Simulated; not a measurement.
# Charge state +1 of H_i (bond centre, by F) in KF (Fm-3m), part 2 of 2

Wanted: the geometry of H_i (bond centre, by F) at charge +1 in KF (Fm-3m), and the states that it brings. We take a cell of 54 host atoms with 1 H put in.

Plane-wave PAW DFT, PBEsol; relaxation and single points of a defect supercell at fixed charge in a uniform background.

So far. Step 2 (Relaxing the atoms, PBEsol): Among the atoms that came to bonding distance: F12–H55 1.15 Å (from 2.97).

## (3) Levels and charges at this geometry

Level of this step: plane-wave PAW DFT, PBEsol; single point of a charged defect supercell on the structure relaxed with PBEsol; PAW set soft_1.

Defect states can disperse in a cell of this size, so the energy is taken again at a 2×2×2 shifted mesh, on the relaxed structure. This run also reports how far each state near the gap is spread.

The sampling is now a 2×2×2 shifted mesh.

Contents of qp1.point/input.yaml:

```yaml
crystal:
  checkpoint: "../qp1.relax.run"
  host: checkpoint
total_charge: 1
basis:
  ecutwfc: 420
  xc_grid: 2
hamiltonian:
  xc: pbesol
  pseudopotentials: { kind: paw, paw: { folder: soft_1 }, xc_functional: pbe }
kpoints:
  mp_grid: { grid: [2, 2, 2], shift: [0.5, 0.5, 0.5] }
scf:
  occupations: { method: fermi_dirac, width: 0.01 }
  max_iter: 60
output:
  forces: true
  eigenvalues: true
  charged_corrections:
    epsilon: 2.02
    static_epsilon: 6.21
    defect_position: [0.416667, 0.583333, 0.583333]
  eigenstates: { localisation: true }
  populations: true
  band_densities: [{ bands: [v1, v1] }, { bands: [c1, c1] }]
  write_density: true
  write_potential: true
  volumetric_format: npy
checkpoint:
  read: "../qp1.relax.run"
  write: "../qp1.point.run"
  compress: false
  write_wavefunctions: false
  write_every: 100000
```

On the command line:

```
dft run input.yaml --threads 4 --pin off --max-ram 7536MiB --backend cpu --events-out ev --progress --plain --runs-dir out
```

Numbers of over 12 decimals in the logs are rounded to 6 here.

Output:

```text
[...]
crystal.checkpoint: the structure is that of <dir>, a `relax` run, at its step 15: its result, under pbesol at a charge of 1 e; 55 atoms read, 0 with a starting moment; crystal.structure_sha256 for this input is
[...]
Crystal: 55 atoms, lattice volume = 1009.949 Å³
Basis set: ecut = 420 eV, 19795 PW (Γ), exchange–correlation on 160×160×160 points (8 copies of the dense FFT grid, shifted against one another)
Bands: 271, of which v1, the nominal top of the filled ones, is band 216 counted from 1 (215 counted from 0)
Symmetry: 1 space group operations
[...]
k-points: 4 of 8 (time reversal used)
[...]
SCF iter   4: F=-62635.943927 eV  HF=-62635.943927 eV  |F-HF|=5.91e-8  |Δ(HF+E_count)|=   2.75e-7  Δρ=3.66e-6  dr2=7.58e-8  ethr=2.31e-11  ⟨swp⟩=15.5  Hψ=8799  notcnv=0
SCF 1 converged in 4 iterations: F = -62635.943927 eV  dr2 = 7.58e-8
[...]
SCF converged after 4 iterations
Free energy (F): -62635.943927 eV
[...]
Internal energy: -62635.943927 eV  (E = F + TS)
E sigma→0 (E₀):  -62635.943927 eV
Fermi energy:    4.674134 eV
[...]
--- Forces (eV/Å), atoms counted from 1 ---
  atom   1  K      0.00243384     0.00075569    -0.00157167
  atom   2  F     -0.00058579     0.00163630     0.00050631
  [... 9 atoms left out ...]
  atom  12  F     -0.01516458    -0.00084405     0.01436601
  [... 3 atoms left out ...]
  atom  16  F      0.00057323    -0.00191804     0.00016616
  [... 11 atoms left out ...]
  atom  28  F      0.01354347    -0.00135781    -0.01473747
  [... 1 atom left out ...]
  atom  30  F      0.00145840     0.00159905     0.00142377
  [... 2 atoms left out ...]
  atom  33  K      0.00098715    -0.00168320     0.00039218
  atom  34  F     -0.00026497     0.00002523    -0.00113412
  atom  35  K     -0.00150679    -0.00083207     0.00047341
  [... 11 atoms left out ...]
  atom  47  K      0.00005989     0.00231321    -0.00065452
  [... 3 atoms left out ...]
  atom  51  K      0.00005205    -0.00000678     0.00011472
  [... 3 atoms left out ...]
  atom  55  H      0.00730987     0.00214082    -0.00443647
  max |Σ_I F_I| component: 1.18e-5 eV/Å
--- Charged-cell corrections in eV (Makov–Payne, q = +1.000 e, ε = 2.020 of the electrons, 6.210 with the ions) ---
[...]
E_corr1          = +1.026070  (monopole, q²α_M/2εL)
  F Makov-Payne    = n/a  (the rows are of the electrons' constant alone; dft place-levels tells what screens the charge)
[...]
--- Band table (eV) ---
[...]
[... further k-points left out ...]
--- Löwdin populations: 55 sites ---
  site symbol       q [e]
     0      K      8.1407
     1      F      7.7720
  [... 9 atoms left out ...]
    11      F      7.5804
  [... 3 atoms left out ...]
    15      F      7.7714
  [... 11 atoms left out ...]
    27      F      7.5795
  [... 1 atom left out ...]
    29      F      7.7714
  [... 2 atoms left out ...]
    32      K      8.1396
    33      F      7.7732
    34      K      8.1296
  [... 11 atoms left out ...]
    46      K      8.1396
  [... 3 atoms left out ...]
    50      K      8.1340
  [... 3 atoms left out ...]
    54      H      0.5884
  spilling = 0.005104 (of n_electrons = 432.000000)
--- Band densities, each state counted as filled ---
  window                                       electrons  max residual (eV)  cut levels
  bands: [v1, v1]                               2.000000             1.2e-9           0
  bands: [c1, c1]                               2.000000             4.2e-5           0
```

Wall time 74 s (4 threads of Intel Xeon Platinum 8259CL at 2.50GHz (Skylake/Cascade Lake), shared host); peak memory 4.7 GiB.

Under PBEsol at a 2×2×2 shifted mesh the largest force component on this structure is 0.02 eV/Å.

From eigenstates.tsv, first k-point; energies on the run's zero. The participation number counts the atoms that a state is spread over, of 55; bands count from 0.

```csv
spin,band,energy (eV),occupation,participation,largest share on,share
both,210,1.510,2.00,17.5,F4,0.11
both,211,1.522,2.00,10.3,F4,0.19
both,212,1.532,2.00,19.5,F4,0.09
both,213,1.550,2.00,18.7,F52,0.07
both,214,1.554,2.00,17.9,F4,0.11
both,215,1.571,2.00,18.8,F20,0.07
both,216,7.768,0.00,49.3,F12,0.04
both,217,9.056,0.00,45.9,F12,0.05
both,218,9.308,0.00,20.0,F28,0.09
both,219,9.688,0.00,42.9,K19,0.03
both,220,9.835,0.00,49.1,K35,0.03
```

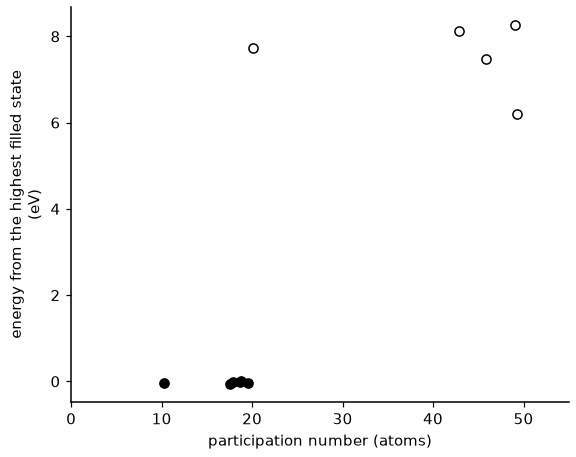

States next to the filling edge at the first k-point: energy against spread. Filled marks are occupied, open marks empty.

Under PBEsol at the first k-point of a 2×2×2 shifted mesh, the highest filled state is spread over 19 of 55 atoms, and the lowest empty one, 6.20 eV above it, is spread over 49 of 55 atoms.

Valence electrons by atom (Löwdin), nearest atoms first, with the excess over far atoms of the same element, which can also hold differences between inequivalent host sites (the log counts sites from 0):

```csv
atom,distance from the centre (Å),electrons,excess
F28,0.95,7.580,-0.193
H55,1.28,0.588,-
K35,1.71,8.130,-0.011
F12,2.25,7.580,-0.192
F30,2.95,7.771,-0.001
F16,2.96,7.771,-0.001
K47,2.97,8.140,-0.001
K33,2.99,8.140,-0.001
```

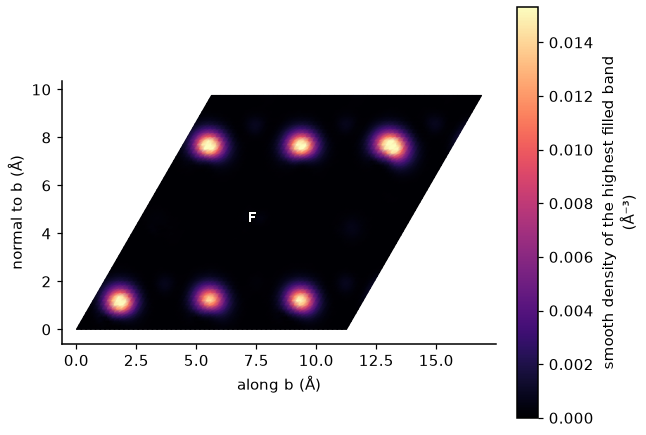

Smooth density of the highest filled band in the bc plane at fractional x = 0.417, through the centre, with atoms of F within 0.45 Å of it.

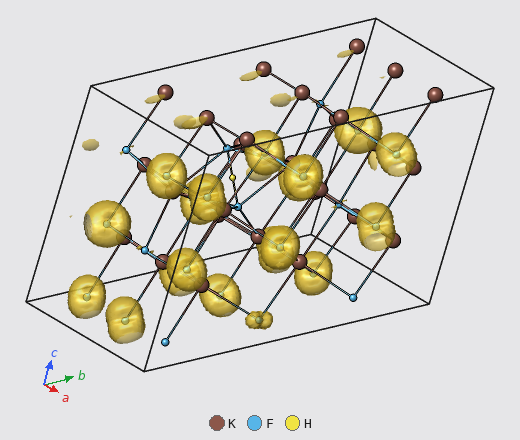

Surface of smooth density of the highest filled band = 0.013 Å⁻³, which holds about 70 % of the integral of its size.

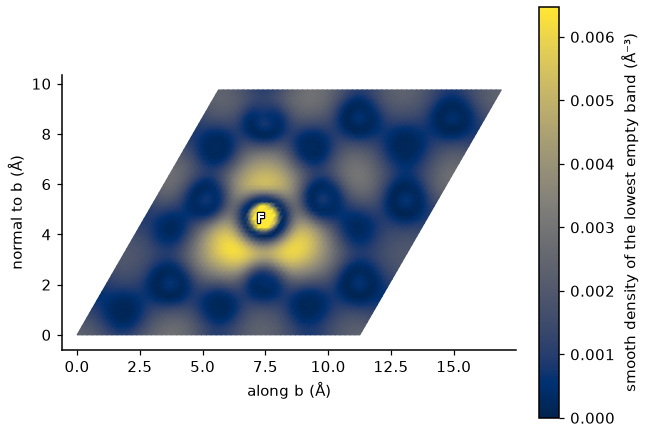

Smooth density of the lowest empty band in the bc plane at fractional x = 0.417, through the centre, with atoms of F within 0.45 Å of it.

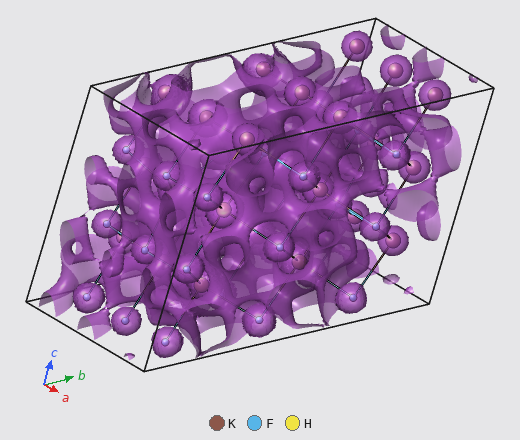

Surface of smooth density of the lowest empty band = 0.0018 Å⁻³, which holds about 70 % of the integral of its size.

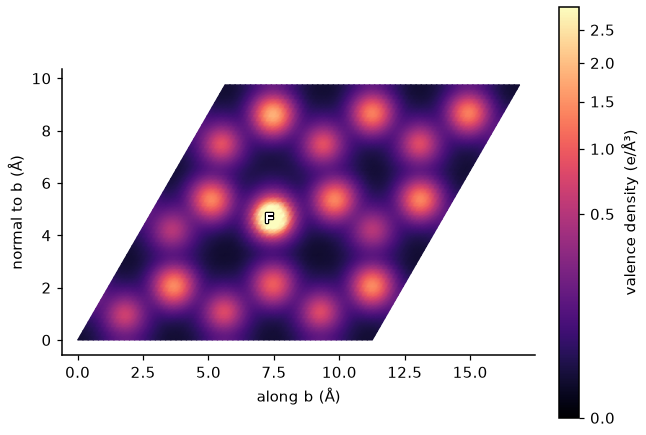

Valence density in the bc plane at fractional x = 0.417, through the centre, with atoms of F within 0.45 Å of it. It is the smooth field of the valence electrons, not physical close to the nuclei. The colour scale is stretched toward low values.

From the caveats of place-levels on the PBEsol run of this state at a 2×2×2 shifted mesh, each cut to its opening words:

- charge +1: it parts from the run at its places by a charge that spreads by about 3.9 Å along one vector (1.6 Å or more is wide), by its potential at epsilon 2.02, taken [...]
- charge +1: its alignment with the host at atomic sites is doubtful: the cell is too small to show whether the defect's potential has decayed: take a larger one
- charge +1: the far atoms show a dipole or second moment of the defect's charge, for which the correction takes or leaves out 0.278 eV: further moments aren't read, and [...]

## (4) What came out

| Quantity | Value |
| --- | --- |
| charge | +1 |
| total moment | none, the run has no spin polarisation |
| energy gained in the first finished relaxation of this state as set up | 4.63 eV, from the start as set up |
| largest displacement from the places given at the start | 1.29 Å |
| neighbours of H55 | F 1.15, F 1.15, K 2.36, K 2.36, K 3.24, K 3.24, K 3.25, K 3.25, F 3.25, F 3.26, F 3.26, F 3.26 Å |
| highest filled state at the first k-point | spread over 19 of 55 atoms |
| lowest empty state at the first k-point | 6.20 eV above it, spread over 49 of 55 atoms |

In words: At charge +1 the cell relaxes by 4.63 eV from its start (a figure that depends in part on that start) in its first finished relaxation; after the last one (PBEsol) atoms stand up to 1.29 Å from the places given at the start; at the first k-point the highest filled state is spread over 19 of 55 atoms and the lowest empty one lies 6.20 eV above it. place-levels (PBEsol) holds charge +1 at 0 μB, and puts (+1/0) at 5.18 eV (no change of the lowest state) above the valence top, with a gap of 6.15 eV. The energy fell by 4.632 eV from the randomly displaced start; against the sites as typed, H55 ends farthest off, by 1.29 Å, once the mean shift is taken out. H55 ends 1.28 Å from where it was put, so the defect's name tells the start alone. Against a neutral run at the same places, place-levels reads the difference in charge as wide (3.86 Å where it is widest against the cell, wide from 1.59 Å); the carrier so read can be that of either run. What this leaves open: PBEsol makes the gap too small and tends to spread out bound carriers.

[Logs are printed without paths, hosts, clocks, repeated set-up lines and the standing remarks that a program may print on its own settings, such as how far it seeks lower states.]

[Hosts, paths, dates, database ids (printed as entryN), source tags and the programs' standing remarks are cut or masked in the printed files.]

[A defect's name tells the site on which it was built; relaxed atoms can leave that site.]

[For some hosts the program warned that the k-mesh of the response run may be too coarse for force constants and the static dielectric constant; such warnings are not shown here.]
